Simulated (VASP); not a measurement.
# Geometry relaxation of NbP (part 1 of 2)

NbP (I4₁md, 4 atoms in the cell), computed with Kohn-Sham DFT of a periodic cell, PBE, VASP PAW PBE potentials, recommended, no spin polarisation (VASP 6.6.1).

The structure derives from a Materials Project entry.

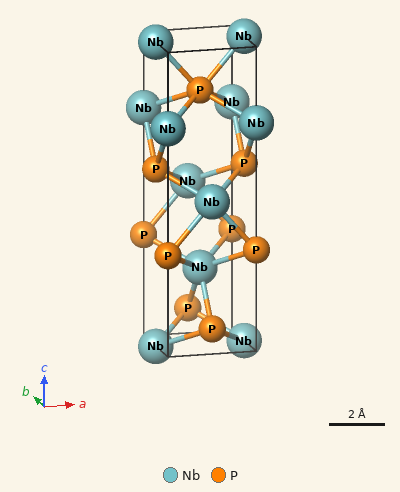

The input geometry (ball-and-stick view of the cell 2 times as large as that of the calculation, set on its symmetry axes, seen slightly off an axis).

Key numbers

```json
{"quantity": "outcome", "value": "converged"}
{"quantity": "space group (tolerance 0.01 Å)", "value": "I4₁md (109)"}
{"quantity": "electrons treated", "value": "36"}
{"quantity": "free energy", "value": "−35.3192 eV"}
{"quantity": "Fermi energy", "value": "10.668 eV"}
{"quantity": "gap on the k-point mesh", "value": "none (metallic)"}
{"quantity": "pressure", "value": "0.03 GPa"}
{"quantity": "final volume", "value": "63.89 Å³"}
{"quantity": "largest force (length of the vector) at the end", "value": "0.003 eV/Å"}
{"quantity": "final cell", "value": "a = 6.184 Å, b = 6.184 Å, c = 6.184 Å, α = 148.63°, β = 148.63°, γ = 44.96°"}
{"quantity": "hardware", "value": "1 thread of Intel Xeon (Granite Rapids), 64 GiB of memory available, shared host"}
{"quantity": "wall time", "value": "19 min"}
{"quantity": "peak memory", "value": "0.62 GiB"}
```

INCAR
```
PREC = Accurate
ENCUT = 600
EDIFF = 1E-7
ISMEAR = 0
SIGMA = 0.03
LREAL = False
LASPH = True
NELM = 80
ALGO = Normal
ISIF = 3
LWAVE = False
LCHARG = False
GGA = PE
IBRION = 2
NSW = 90
EDIFFG = -0.005
```

KPOINTS
```
regular mesh
0
Gamma
  14 14 14
```

POSCAR
```
NbP                                     
1.0
   -1.6721065377      1.6721065377      5.7140896029
    1.6721065377     -1.6721065377      5.7140896029
    1.6721065377      1.6721065377     -5.7140896029
  Nb              P             
     2     2
Direct
     0.7499745708648403    0.7499745708648403    0.0000000000000000
     0.4999745708648402    0.9999745708648403    0.5000000000000000
     0.3326539991351569    0.3326539991351569    0.0000000000000000
     0.0826540091351577    0.5826540091351576    0.5000000000000000
```

Launched with:
```bash
cat potpaw_PBE.64/Nb_sv/POTCAR potpaw_PBE.64/P/POTCAR > POTCAR
mpirun -np 1 vasp_std > vasp.out
```

OSZICAR
```
N       E                     dE             d eps       ncg     rms          rms(c)
DAV:   1     0.402882977318E+03    0.40288E+03   -0.20931E+04 10736   0.182E+03
DAV:   2    -0.608853385278E+00   -0.40349E+03   -0.39634E+03 12708   0.639E+02
DAV:   3    -0.354412858833E+02   -0.34832E+02   -0.34278E+02 19552   0.136E+02
DAV:   4    -0.375766712247E+02   -0.21354E+01   -0.21283E+01 16376   0.279E+01
DAV:   5    -0.376739200344E+02   -0.97249E-01   -0.97192E-01 18702   0.648E+00    0.129E+01
DAV:   6    -0.352973515502E+02    0.23766E+01   -0.12777E+01 15944   0.238E+01    0.505E+00
DAV:   7    -0.353207734140E+02   -0.23422E-01   -0.74258E-01 18986   0.493E+00    0.294E+00
DAV:   8    -0.353180632923E+02    0.27101E-02   -0.64268E-02 14644   0.193E+00    0.571E-01
DAV:   9    -0.353188078188E+02   -0.74453E-03   -0.11554E-02 19292   0.952E-01    0.298E-01
DAV:  10    -0.353192212540E+02   -0.41344E-03   -0.13335E-03 13752   0.385E-01    0.599E-02
DAV:  11    -0.353191892330E+02    0.32021E-04   -0.22091E-04 18508   0.790E-02    0.191E-02
DAV:  12    -0.353191875619E+02    0.16710E-05   -0.90556E-06 15892   0.271E-02    0.110E-02
DAV:  13    -0.353191879329E+02   -0.37100E-06   -0.16496E-06 18234   0.138E-02    0.365E-03
DAV:  14    -0.353191879880E+02   -0.55101E-07   -0.99719E-08  9844   0.252E-03
   1 F= -.35319188E+02 E0= -.35319052E+02  d E =-.353192E+02
       N       E                     dE             d eps       ncg     rms          rms(c)
DAV:   1    -0.353192425358E+02   -0.54603E-04   -0.43264E-03 15376   0.748E-01    0.649E-02
DAV:   2    -0.353191986743E+02    0.43861E-04   -0.45384E-04 15884   0.221E-01    0.244E-02
DAV:   3    -0.353191870546E+02    0.11620E-04   -0.27366E-05 19784   0.488E-02    0.952E-03
DAV:   4    -0.353191876173E+02   -0.56271E-06   -0.14656E-05 19206   0.212E-02    0.569E-03
DAV:   5    -0.353191888371E+02   -0.12197E-05   -0.65411E-07 12938   0.672E-03    0.330E-03
DAV:   6    -0.353191904914E+02   -0.16544E-05   -0.10999E-06 19366   0.703E-03    0.951E-04
DAV:   7    -0.353191908097E+02   -0.31828E-06   -0.55789E-08  9712   0.228E-03    0.354E-04
DAV:   8    -0.353191907872E+02    0.22539E-07   -0.14274E-08  9598   0.133E-03
   2 F= -.35319191E+02 E0= -.35319056E+02  d E =-.279914E-05
       N       E                     dE             d eps       ncg     rms          rms(c)
DAV:   1    -0.353192049034E+02   -0.14094E-04   -0.78898E-04 14746   0.320E-01    0.278E-02
DAV:   2    -0.353191981861E+02    0.67174E-05   -0.82705E-05 15790   0.945E-02    0.106E-02
DAV:   3    -0.353191959685E+02    0.22176E-05   -0.51842E-06 19960   0.213E-02    0.411E-03
DAV:   4    -0.353191954723E+02    0.49616E-06   -0.26147E-06 19200   0.877E-03    0.232E-03
DAV:   5    -0.353191952423E+02    0.23008E-06   -0.10850E-07  9720   0.289E-03    0.155E-03
DAV:   6    -0.353191946804E+02    0.56189E-06   -0.12363E-07  9374   0.316E-03    0.430E-04
DAV:   7    -0.353191947110E+02   -0.30589E-07   -0.52214E-08  8710   0.284E-03
   3 F= -.35319195E+02 E0= -.35319059E+02  d E =-.672292E-05
```

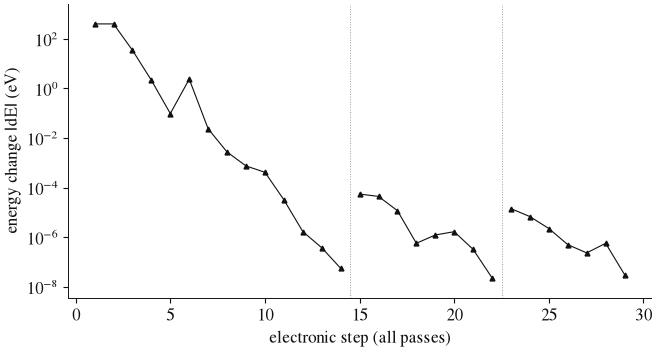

Convergence of the self-consistent field: energy change |dE| against the electronic step. Each stretch between dotted lines is the SCF of one geometry step of a relaxation. The 3 ionic steps take 7 to 14 electronic steps each. The density is held fixed in the first few steps, and dE rises again when its update begins.

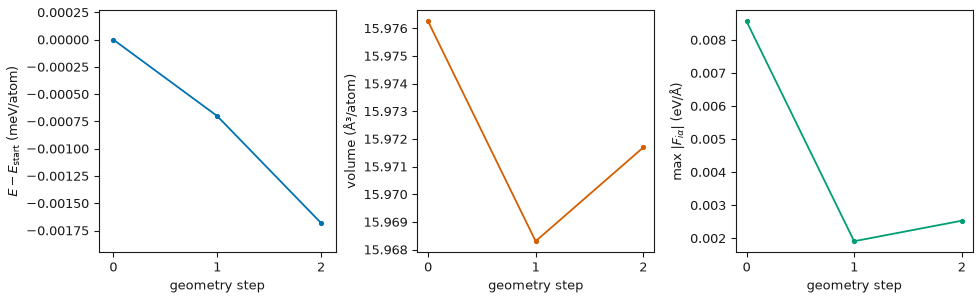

Progress of the relaxation, step by step (steps are counted from 0). After 2 geometry steps the energy has fallen by next to nothing (0.0 meV per atom). The largest force component goes from 0.0086 to 0.0025 eV/Å. No atom moves by more than 0.005 Å. The lattice vectors keep their values. The space group stays I4_1md (No. 109). (Atoms are counted from 1 in the order of the input.)

Parts of OUTCAR
```
PREC = Accurate
   ENCUT = 600
   EDIFF = 1E-7
   ISMEAR = 0
   LREAL = False
   LASPH = True
   NELM = 80
   ISIF = 3
   GGA = PE
   IBRION = 2
   NSW = 90
   EDIFFG = -0.005

 ion  position               nearest neighbor table
   1  0.750  0.750  0.000-   4 2.54   4 2.54   3 2.55   3 2.55   3 2.55   3 2.55
   2  0.500  1.000  0.500-   3 2.54   3 2.54   4 2.55   4 2.55   4 2.55   4 2.55
   3  0.333  0.333  0.000-   2 2.54   2 2.54   1 2.55   1 2.55   1 2.55   1 2.55
   4  0.083  0.583  0.500-   1 2.54   1 2.54   2 2.55   2 2.55   2 2.55   2 2.55

  LATTYP: Found a body centered tetragonal cell.
 ALAT       =     3.3442130754
 C/A-ratio  =     3.4172999591

  Lattice vectors:

 A1 = (  -1.6721065377,   1.6721065377,   5.7140896029)
 A2 = (   1.6721065377,  -1.6721065377,   5.7140896029)
 A3 = (   1.6721065377,   1.6721065377,  -5.7140896029)

Analysis of symmetry for initial positions (statically):
=====================================================================
 Subroutine PRICEL returns:
 Original cell was already a primitive cell.

 Routine SETGRP: Setting up the symmetry group for a
 body centered tetragonal supercell.

 Subroutine GETGRP returns: Found  8 space group operations
 (whereof  4 operations were pure point group operations)
 out of a pool of 16 trial point group operations.

The static configuration has the point symmetry C_2v.
 The point group associated with its full space group is C_4v.

Analysis of symmetry for dynamics (positions and initial velocities):
=====================================================================
 Subroutine PRICEL returns:
 Original cell was already a primitive cell.

 Routine SETGRP: Setting up the symmetry group for a
 body centered tetragonal supercell.

 Subroutine GETGRP returns: Found  8 space group operations
 (whereof  4 operations were pure point group operations)
 out of a pool of 16 trial point group operations.

The dynamic configuration has the point symmetry C_2v.
 The point group associated with its full space group is C_4v.

 Subroutine INISYM returns: Found  8 space group operations
 (whereof  4 operations are pure point group operations),
 and found     1 'primitive' translations

----------------------------------------------------------------------------------------

                                     Primitive cell

  volume of cell :      63.9050

  direct lattice vectors                    reciprocal lattice vectors
    -1.672106538  1.672106538  5.714089603     0.000000000  0.299024009  0.087503003
     1.672106538 -1.672106538  5.714089603     0.299024009  0.000000000  0.087503003
     1.672106538  1.672106538 -5.714089603     0.299024009  0.299024009  0.000000000

  length of vectors
     6.184068284  6.184068284  6.184068284     0.311564012  0.311564012  0.422883809

  position of ions in fractional coordinates (direct lattice)
     0.749974571  0.749974571  0.000000000
     0.499974571  0.999974571  0.500000000
     0.332653999  0.332653999  0.000000000
     0.082654009  0.582654009  0.500000000

  ion indices of the primitive-cell ions
   primitive index   ion index
                 1           1
                 2           2
                 3           3
                 4           4

----------------------------------------------------------------------------------------

 KPOINTS: regular mesh

Automatic generation of k-mesh.
 Grid dimensions read from file:
 generate k-points for:   14   14   14

 Generating k-lattice:

  Cartesian coordinates                     Fractional coordinates (reciprocal lattice)
     0.000000000  0.021358858  0.006250215     0.071428571  0.000000000 -0.000000000
     0.021358858  0.000000000  0.006250215     0.000000000  0.071428571 -0.000000000
     0.021358858  0.021358858  0.000000000     0.000000000  0.000000000  0.071428571

  Length of vectors
     0.022254572  0.022254572  0.030205986

  Shift w.r.t. Gamma in fractional coordinates (k-lattice)
     0.000000000  0.000000000  0.000000000

 Subroutine IBZKPT returns following result:
 ===========================================

 Found    244 irreducible k-points:

 Following reciprocal coordinates:
            Coordinates               Weight
  0.000000  0.000000  0.000000      1.000000
  0.071429  0.000000  0.000000      8.000000
  0.142857  0.000000 -0.000000      8.000000
  0.214286  0.000000  0.000000      8.000000
  0.285714  0.000000  0.000000      8.000000
  0.357143  0.000000 -0.000000      8.000000
  0.428571  0.000000  0.000000      8.000000
  0.500000  0.000000  0.000000      4.000000
  0.071429  0.071429  0.000000      8.000000
  0.142857  0.071429 -0.000000     16.000000
  0.214286  0.071429  0.000000     16.000000
  0.285714  0.071429  0.000000     16.000000
  0.357143  0.071429 -0.000000     16.000000
  0.428571  0.071429 -0.000000     16.000000
  0.500000  0.071429  0.000000     16.000000
 -0.428571  0.071429  0.000000     16.000000
 -0.357143  0.071429  0.000000     16.000000
 -0.285714  0.071429  0.000000     16.000000
 -0.214286  0.071429  0.000000     16.000000
 -0.142857  0.071429  0.000000     16.000000
 -0.071429  0.071429  0.000000      4.000000
  0.142857  0.142857 -0.000000      8.000000
  0.214286  0.142857  0.000000     16.000000
  0.285714  0.142857 -0.000000     16.000000
 [... further k-points ...]
   k-points           NKPTS =    244   k-points in BZ     NKDIM =    244   number of bands    NBANDS=     22
   number of dos      NEDOS =    301   number of ions     NIONS =      4
   total plane-waves  NPLWV = 125000
   dimension x,y,z NGX =    50 NGY =   50 NGZ =   50
   dimension x,y,z NGXF=   100 NGYF=  100 NGZF=  100
   ions per type =               2   2
   NGX,Y,Z   is equivalent  to a cutoff of  13.44, 13.44, 13.44 a.u.
   NGXF,Y,Z  is equivalent  to a cutoff of  26.88, 26.88, 26.88 a.u.
 SYSTEM =  unknown system
   PREC   = accura    normal or accurate (medium, high low for compatibility)
   ISTART =      0    job   : 0-new  1-cont  2-samecut
   ICHARG =      2    charge: 1-file 2-atom 10-const
   ISPIN  =      1    spin polarized calculation?
   LNONCOLLINEAR =      F non collinear calculations
   LSORBIT =      F    spin-orbit coupling
   LASPH  =      T    aspherical Exc in radial PAW
   ENCUT  =  600.0 eV  44.10 Ry    6.64 a.u.  12.35 12.35 12.35*2*pi/ulx,y,z
   NELM   =     80;   NELMIN=  2; NELMDL= -5     # of ELM steps
   EDIFF  = 0.1E-06   stopping-criterion for ELM
   LREAL  =      F    real-space projection
   EDIFFG = -.5E-02   stopping-criterion for IOM
   NSW    =     90    number of steps for IOM
   IBRION =      2    ionic relax: 0-MD 1-quasi-New 2-CG
   NFREE  =      1    steps in history (QN), initial steepest desc. (CG)
   ISIF   =      3    stress and relaxation
   ISYM   =      2    0-nonsym 1-usesym 2-fastsym
   POTIM  = 0.5000    time-step for ionic-motion
   TEBEG  =    0.0;   TEEND  =   0.0 temperature during run
   PSTRESS=    0.0 pullay stress
   NELECT =      36.0000    total number of electrons
   NUPDOWN=      -1.0000    fix difference up-down
   EMIN   =  10.00;   EMAX   =-10.00  energy-range for DOS
   EFERMI =   0.00;   METHOD = LEGACY
   ISMEAR =     0;   SIGMA  =   0.03  broadening in eV -4-tet -1-fermi 0-gaus
   EFERMI_NEDOS =   21; number of points for ismear=-14 and -15
   IALGO  =     38    algorithm
   IMIX   =      4    mixing-type and parameters
     AMIX     =   0.40;   BMIX     =  1.00
     AMIX_MAG =   1.60;   BMIX_MAG =  1.00
  volume/ion in A,a.u.               =      15.98       107.81
  Fermi-wavevector in a.u.,A,eV,Ry     =   1.352064  2.555031 24.872511  1.828078
  Thomas-Fermi vector in A             =   2.479434
   LORBIT       =      0    0 simple, 1 ext, 2 COOP (PROOUT), +10 PAW based schemes
   GGA     = PE    functional components
   LHFCALC =     F    Hartree Fock is set to
   AEXX    =    0.0000 exact exchange contribution
   IVDW    =     0    specifies the selected vdW correction
   LEPSILON=     F    determine dielectric tensor
   LRPA    =     F    only Hartree local field effects (RPA)
 conjugate gradient relaxation of ions
 non-spin polarized calculation
 Gauss-broadening in eV      SIGMA  =   0.03
  energy-cutoff  :      600.00
  volume of cell :       63.91
 maximum number of plane-waves:      2171
 NGX is ok and might be reduce to    50
   NGX = 25   NGY = 25   NGZ = 25

--------------------------------------- Ionic step        1  -------------------------------------------

 number of electron      35.9999999 magnetization
```
